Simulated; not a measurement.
**Ta6H: single-point calculation**

System: Ta6H (slab, 7 atoms in the cell).
Method: DFT, PBE, plane waves, PAW, PAW set soft_1, no spin polarisation.

The structure derives from an entry of the Crystallography Open Database. Figures and captions count atoms from 1; the log counts them from 0 in places.

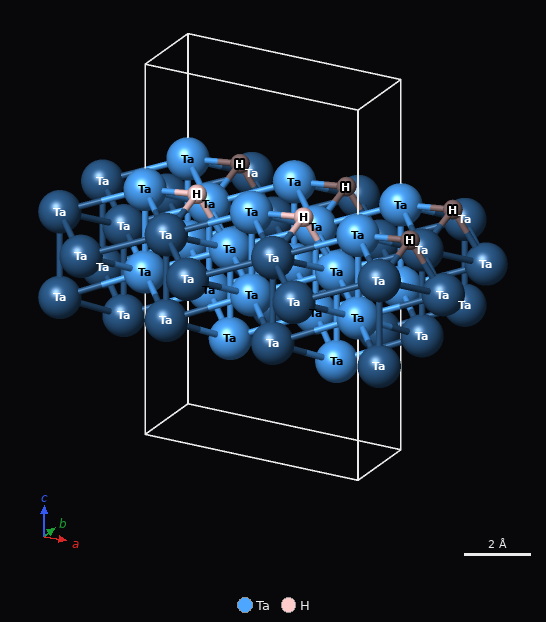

The structure as given in the input (ball-and-stick view of the 2 × 1 repeat of the cell, with the vacuum cut short, seen slightly off an axis; neighbours outside the cell are drawn fainter).

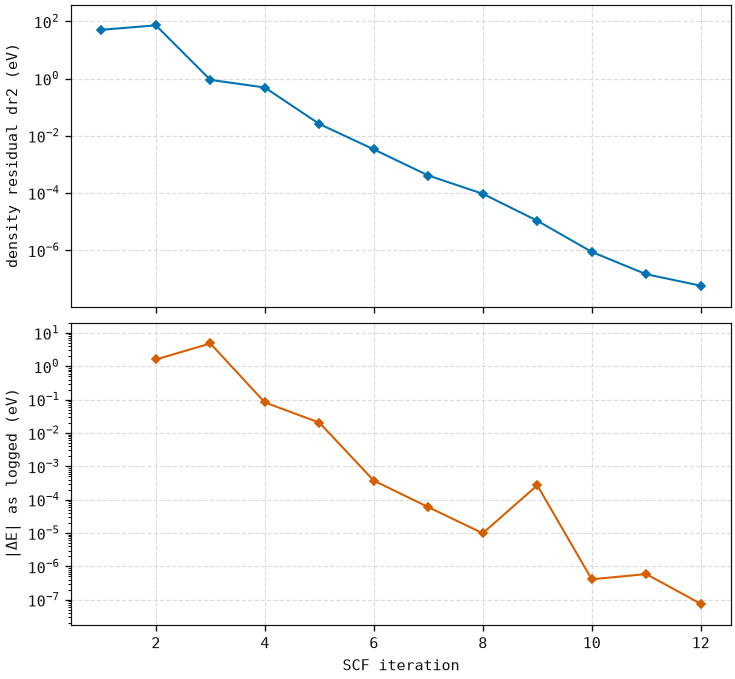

Convergence of the self-consistent field: density residual dr2 and size of the energy change against the SCF iteration. The residual falls almost steadily, with no more than small rises.

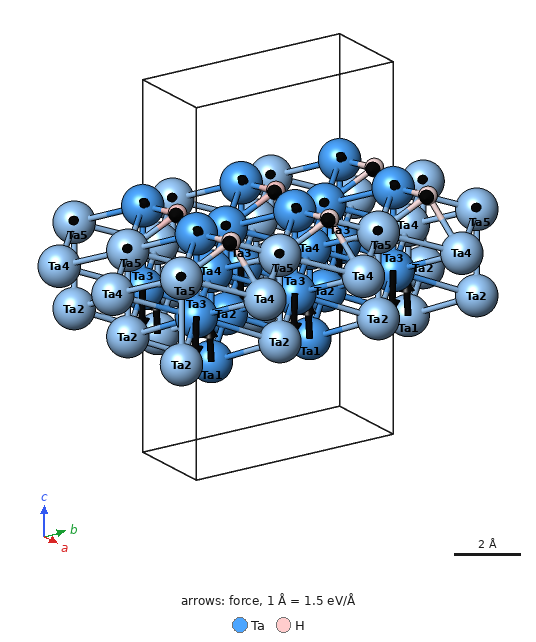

Forces on the atoms as black arrows (ball-and-stick view of the 1 × 2 repeat of the cell, with the vacuum cut short, seen slightly off an axis; neighbours outside the cell are drawn fainter; atoms are numbered from 1 in the order of the input). The largest act on Ta3 (2.05 eV/Å); Ta1 (1.80 eV/Å); H7 (0.92 eV/Å). The geometry is not a stationary point of this energy.

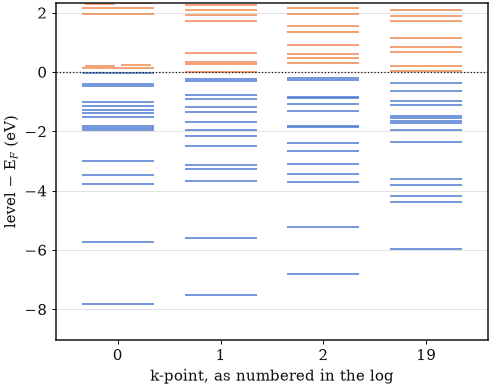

Kohn–Sham levels near the Fermi level (dotted) at the few k-points that the log prints; levels within 0.02 eV of each other stand side by side. The system is metallic on the full mesh.

The input that produced these results follows, with the program's output.

Input file:
```yaml
crystal:
  lattice:
    - [4.6937283341, 0.0, 0.0]
    - [-2.346864167, 4.0648879758, 0.0]
    - [0.0, 0.0, 19.9881921123]
  atoms:
    - { symbol: Ta, position: [0.6666666667, 0.3333333333, 0.2001181486] }
    - { symbol: Ta, position: [0.3333333333, 0.6666666667, 0.2480516124] }
    - { symbol: Ta, position: [0.0, 0.0, 0.2959850763] }
    - { symbol: Ta, position: [0.6666666667, 0.3333333333, 0.3401842451] }
    - { symbol: Ta, position: [0.3333333333, 0.6666666667, 0.3819724402] }
    - { symbol: Ta, position: [0.0, 0.0, 0.4246603227] }
    - { symbol: H, position: [0.4444444444, 0.1111111111, 0.4279080536] }
kpoints:
  mp_grid: { grid: [6, 6, 1] }
hamiltonian:
  xc: pbe
  pseudopotentials: { kind: paw, paw: { folder: soft_1 } }
scf:
  occupations: { method: gaussian, width: 0.1 }
output:
  forces: true
  eigenvalues: true
efield:
  axis: 3
  dipole_correction: true
  ramp_width: 0.04
```

Launch command:
```bash
dft run input.yaml --threads 1 --pin off --max-ram 3072MiB --backend cpu --events-out ev --progress --plain --runs-dir out
```

The program's output:
```
Engine: dft, aarch64-unknown-linux-gnu
Pseudopotentials: kind: paw
Pseudopotential: Ta, paw, valence charge 13, recommended cutoff 420 eV (normal), [file]
Pseudopotential: H, paw, valence charge 1, recommended cutoff 420 eV (normal), [file]
Functional definition: PBE
  parameter kappa = 0.804
  parameter beta = 0.06672455060314922
  exchange = pbe_x(kappa = kappa, mu = beta*pi^2/3)
  correlation = pbe_c(beta = beta)
Crystal: 7 atoms, lattice volume = 381.364 Å³
Basis set: ecut = 420 eV, 7417 PW (Γ), exchange–correlation on 64×64×270 points (8 copies of the dense FFT grid, shifted against one another)
Bands: 48, of which v1, the nominal top of the filled ones, is band 40 counted from 1 (39 counted from 0)
Symmetry: 1 space group operations
Space group: P1 (ITA 1), of the structure as read, at distance tolerance 7.3e-5 Å
k-points: 20 of 36 (time reversal used)
Non-local potential: Ta, projectors of the file, l = 0: 3, l = 1: 2, l = 2: 2, l = 3: 1
Non-local potential: H, projectors of the file, l = 0: 2, l = 1: 1
PAW form: soft (Blöchl's): semilocal exchange-correlation on the pseudo side does not see the compensation charge
PAW one-centre angular grid: Ta, 590 points (default); XC on 64 Gauss nodes
PAW one-centre angular grid: H, 110 points (default); XC on 64 Gauss nodes
Initial density: superposition of atomic densities (neutral atoms: chi_scale 0, normalization atom)
Initial wavefunctions: pseudopotential atomic-orbital guess
Functional: x = pbe(κ = 0.804, μ = 0.2195149727645171), c = pbe(β = 0.06672455060314922)
SCF iter   1: F=—  HF=-59615.465705 eV  |F-HF|=—  |Δ(HF+E_count)|=         —  Δρ=4.18e-2  dr2=5.07e1  ethr=3.10e-3  p=-0.000 e·Å  D=-1.74e-6 V/Å  ΔV_dip=0.00 eV  dr2_dipole=1.92e0  V_vac-E_F(+/−)=6.97/6.97 eV  ⟨swp⟩=10.5  Hψ=5014  notcnv=0
efield: sawtooth ramp at fractional position 0.7940 (placed from the atoms, in the widest stretch of the axis that holds none; the zero of the levels goes with the place), width 0.0400; the density the first Hamiltonian is built on has a dipole p = -0.000 e·Å; the dipole correction subtracts the counter field D = -1.74e-6 V/Å, which shifts the + side's vacuum level by +0.00 eV against the − side's; the planar-averaged density in the ramp window peaks in size at 3.2e-6 e/Å³
preconditioner: auto → LDOS  [metal: Δε(μ)=0.014 eV  Ē_g=4.476 eV  σ=0.100 eV  W_gap=0.08  n_scr=66 (ndim 8)  ℏωp=10.6 eV  f_vac=0.583  D(μ)=6.82/eV (n_scr^D=40)  β→1.0]
SCF iter   2: F=—  HF=-59613.866042 eV  |F-HF|=—  |Δ(HF+E_count)|=    1.60e0  Δρ=4.66e-2  dr2=7.23e1  ethr=3.10e-3  p=-0.054 e·Å  D=-2.55e-2 V/Å  ΔV_dip=0.51 eV  dr2_dipole=3.72e-2  V_vac-E_F(+/−)=2.07/1.56 eV  ⟨swp⟩=9.2  Hψ=3410  notcnv=0  defer=39
SCF iter   3: F=—  HF=-59609.039241 eV  |F-HF|=—  |Δ(HF+E_count)|=    4.83e0  Δρ=1.06e-2  dr2=9.00e-1  ethr=3.10e-3  p=-0.026 e·Å  D=-1.24e-2 V/Å  ΔV_dip=0.25 eV  dr2_dipole=1.04e-2  V_vac-E_F(+/−)=4.41/4.16 eV  ⟨swp⟩=5.5  Hψ=2506  notcnv=0  defer=45
SCF iter   4: F=—  HF=-59608.956684 eV  |F-HF|=—  |Δ(HF+E_count)|=   8.26e-2  Δρ=4.45e-3  dr2=4.86e-1  ethr=1.14e-3  p=-0.034 e·Å  D=-1.60e-2 V/Å  ΔV_dip=0.32 eV  dr2_dipole=2.55e-2  V_vac-E_F(+/−)=4.06/3.74 eV  ⟨swp⟩=4.1  Hψ=1533  notcnv=0  defer=46
SCF iter   5: F=—  HF=-59608.936232 eV  |F-HF|=—  |Δ(HF+E_count)|=   2.05e-2  Δρ=1.64e-3  dr2=2.58e-2  ethr=6.15e-4  p=-0.038 e·Å  D=-1.81e-2 V/Å  ΔV_dip=0.36 eV  dr2_dipole=4.45e-4  V_vac-E_F(+/−)=3.70/3.34 eV  ⟨swp⟩=3.2  Hψ=1412  notcnv=0  defer=45
SCF iter   6: F=—  HF=-59608.936606 eV  |F-HF|=—  |Δ(HF+E_count)|=   3.74e-4  Δρ=5.45e-4  dr2=3.34e-3  ethr=3.27e-5  p=-0.033 e·Å  D=-1.58e-2 V/Å  ΔV_dip=0.32 eV  dr2_dipole=3.34e-4  V_vac-E_F(+/−)=3.71/3.39 eV  ⟨swp⟩=2.4  Hψ=1287  notcnv=0  defer=43
SCF iter   7: F=—  HF=-59608.936666 eV  |F-HF|=—  |Δ(HF+E_count)|=   6.00e-5  Δρ=1.81e-4  dr2=4.08e-4  ethr=4.22e-6  p=-0.031 e·Å  D=-1.49e-2 V/Å  ΔV_dip=0.30 eV  dr2_dipole=6.68e-6  V_vac-E_F(+/−)=3.68/3.38 eV  ⟨swp⟩=2.1  Hψ=1226  notcnv=0  defer=42
SCF iter   8: F=—  HF=-59608.936676 eV  |F-HF|=—  |Δ(HF+E_count)|=   9.90e-6  Δρ=8.82e-5  dr2=9.37e-5  ethr=5.16e-7  p=-0.030 e·Å  D=-1.40e-2 V/Å  ΔV_dip=0.28 eV  dr2_dipole=4.69e-6  V_vac-E_F(+/−)=3.66/3.38 eV  ⟨swp⟩=2.3  Hψ=1346  notcnv=0  defer=42
SCF iter   9: F=—  HF=-59608.936946 eV  |F-HF|=—  |Δ(HF+E_count)|=   2.70e-4  Δρ=2.80e-5  dr2=1.07e-5  ethr=1.19e-7  p=-0.029 e·Å  D=-1.36e-2 V/Å  ΔV_dip=0.27 eV  dr2_dipole=2.51e-7  V_vac-E_F(+/−)=3.65/3.38 eV  ⟨swp⟩=2.0  Hψ=1248  notcnv=0  defer=42
SCF iter  10: F=—  HF=-59608.936946 eV  |F-HF|=—  |Δ(HF+E_count)|=   4.12e-7  Δρ=9.69e-6  dr2=8.71e-7  ethr=1.36e-8  p=-0.028 e·Å  D=-1.34e-2 V/Å  ΔV_dip=0.27 eV  dr2_dipole=4.92e-10  V_vac-E_F(+/−)=3.65/3.38 eV  ⟨swp⟩=2.5  Hψ=1471  notcnv=0  defer=42
SCF iter  11: F=—  HF=-59608.936947 eV  |F-HF|=—  |Δ(HF+E_count)|=   5.91e-7  Δρ=3.69e-6  dr2=1.44e-7  ethr=1.10e-9  p=-0.028 e·Å  D=-1.33e-2 V/Å  ΔV_dip=0.26 eV  dr2_dipole=3.74e-8  V_vac-E_F(+/−)=3.65/3.38 eV  ⟨swp⟩=2.2  Hψ=1248  notcnv=0  defer=42
SCF iter  12: F=-59608.936947 eV  HF=-59608.936947 eV  |F-HF|=5.11e-8  |Δ(HF+E_count)|=   7.60e-8  Δρ=1.49e-6  dr2=5.74e-8  ethr=1.27e-10  p=-0.028 e·Å  D=-1.32e-2 V/Å  ΔV_dip=0.26 eV  dr2_dipole=7.57e-9  V_vac-E_F(+/−)=3.65/3.38 eV  ⟨swp⟩=21.6  Hψ=5268  notcnv=0
SCF 1 converged in 12 iterations: F = -59608.936947 eV  dr2 = 5.74e-8
  greatest PAW one-centre occupation: 0.999 electrons in one spin orbital (limit 2), on the Ta atom at site 2 (counted from 0), in its partial waves of l = 0
SCF converged after 12 iterations
Free energy (F): -59608.936947 eV
Harris-Foulkes:  -59608.936947 eV  (|F-HF|=5.11e-8)
Internal energy: -59608.907926 eV  (E = F + TS)
E sigma→0 (E₀):  -59608.922437 eV
Entropy (-TS):   -0.029020 eV (-4.146 meV/atom)
Fermi energy:    2.947440 eV
Dipole field:    D = -0.013314 V/Å  (p = -0.028059 e·Å, saw-weighted, corrected)
Work function:   Φ+ = 3.6499 eV   Φ− = 3.3839 eV
Levels:          The Fermi level and band energies are counted from a zero that moves with the ramp; work functions are not
--- Per-component energies (eV) ---
  E_band       = -1869.204984
  E_kinetic    = 2369.790992
  E_local      = -55342.210882  (includes V_loc(G=0)·N_el)
  E_nonlocal   = -65.140560
  E_hartree    = 26595.332083
  E_xc         = -1929.864148
  E_vxc        = -1404.530634  (∫ρ·V_xc dr)
  E_paw        = -49827.600842  (= ΣΔE_a)
  E_vpaw       = -617.825928  (= ΣTr[D̂ρ^β])
  E_aug_tail   = -0.000361  (compensation charges beyond the density's cutoff)
  E_efield     = 0.000187  (sawtooth field / dipole correction)
  E_vefield    = 0.054530  (∫n·V_field dr)
  E_ewald      = 18590.785605
  E_smearing   = -0.029020  (= −TS)
  E_closure    = 0.000000  (closes the sum)
  Σ components = -59608.936947   (vs F -59608.936947, Δ=0.00e0)
--- Forces (eV/Å), atoms counted from 1 ---
  atom   1  Ta    -0.01402705    -0.10584331     1.80168829
  atom   2  Ta     0.00618797    -0.03812672    -0.15171503
  atom   3  Ta    -0.09438131    -0.03791209    -2.05196886
  atom   4  Ta     0.08829359     0.20688145     0.02001977
  atom   5  Ta    -0.42842730     0.09720576     0.12234308
  atom   6  Ta    -0.35112355     0.34574418     0.25785638
  atom   7  H      0.79345451    -0.46795223     0.00201181
  max |Σ_I F_I| component: 2.35e-4 eV/Å
--- Band table (eV; the first three rows and the last of 20) ---
  k-point 0: bands = ["-64.9735", "-64.6867", "-64.5257", "-64.3258", "-64.1667", "-64.1138", "-31.7088", "-31.6069", "-31.4358", "-31.4198", "-31.3493", "-31.2836", "-31.2795", "-31.2650", "-31.0814", "-30.9657", "-30.9395", "-30.9251", "-30.5597", "-30.5228", "-30.5138", "-30.4011", "-30.3933", "-30.3540", "-4.8673", "-2.8008", "-0.8400", "-0.5096", "-0.0426", "0.9930", "1.0541", "1.1171", "1.4338", "1.5623", "1.6645", "1.7854", "1.9492", "2.4814", "2.5409", "2.9136", "3.0855", "3.1558", "3.1694", "4.9120", "5.0998", "5.2420", "5.2590", "5.4179"]
  k-point 1: bands = ["-64.9731", "-64.6855", "-64.5236", "-64.3262", "-64.1688", "-64.1153", "-31.7179", "-31.6215", "-31.4772", "-31.4440", "-31.3919", "-31.3431", "-31.2054", "-31.1849", "-31.0821", "-30.9771", "-30.9075", "-30.8482", "-30.5879", "-30.5127", "-30.5092", "-30.4519", "-30.3941", "-30.3472", "-4.5575", "-2.6655", "-0.7422", "-0.3363", "-0.1834", "0.4420", "0.7823", "1.0086", "1.2698", "1.6159", "1.7782", "2.0541", "2.1839", "2.6588", "2.6972", "2.9611", "3.2017", "3.2952", "3.6055", "4.6581", "4.8789", "5.0343", "5.2146", "5.3119"]
  k-point 2: bands = ["-64.9725", "-64.6832", "-64.5191", "-64.3268", "-64.1730", "-64.1183", "-31.7393", "-31.6540", "-31.5614", "-31.4319", "-31.4132", "-31.3310", "-31.2063", "-31.1612", "-31.0221", "-30.9486", "-30.8404", "-30.7817", "-30.6567", "-30.5609", "-30.5046", "-30.4599", "-30.3941", "-30.3337", "-3.8600", "-2.2799", "-0.7538", "-0.4749", "-0.1574", "0.2755", "0.5705", "1.1018", "1.1290", "1.6172", "1.8640", "2.0714", "2.1079", "2.6628", "2.7298", "3.2579", "3.4194", "3.5447", "3.8468", "4.3081", "4.5020", "4.9119", "5.1063", "5.4192"]
  k-point 19: bands = ["-64.9721", "-64.6821", "-64.5167", "-64.3271", "-64.1753", "-64.1197", "-31.7494", "-31.6695", "-31.5965", "-31.4262", "-31.4123", "-31.2990", "-31.2469", "-31.1242", "-31.0194", "-30.9330", "-30.8127", "-30.8000", "-30.6552", "-30.5676", "-30.5077", "-30.4576", "-30.3989", "-30.3241", "-3.0246", "-1.4323", "-1.2294", "-0.8765", "-0.6583", "0.5745", "0.9789", "1.2129", "1.2811", "1.3803", "1.4667", "1.8456", "1.9815", "2.3182", "2.5754", "2.9757", "3.1482", "3.6127", "3.7830", "4.0840", "4.6558", "4.8475", "5.0501", "5.5447"]
```

Results in brief:

| quantity | value |
| --- | --- |
| outcome | converged |
| electrons treated | 79 |
| free energy | −59608.9369 eV |
| Fermi energy | 2.947 eV |
| gap on the k-point mesh | none (metallic) |
| largest force (length of the vector) | 2.054 eV/Å |
| hardware | 1 thread of Arm Neoverse V2, 24 GiB of memory available, shared host |
| wall time | 44 s |
| peak memory | 0.57 GiB |

Notes:

Settings chosen away from the usual ones: basis.ecutwfc removed. Spin–orbit coupling is left out, which matters for Ta.
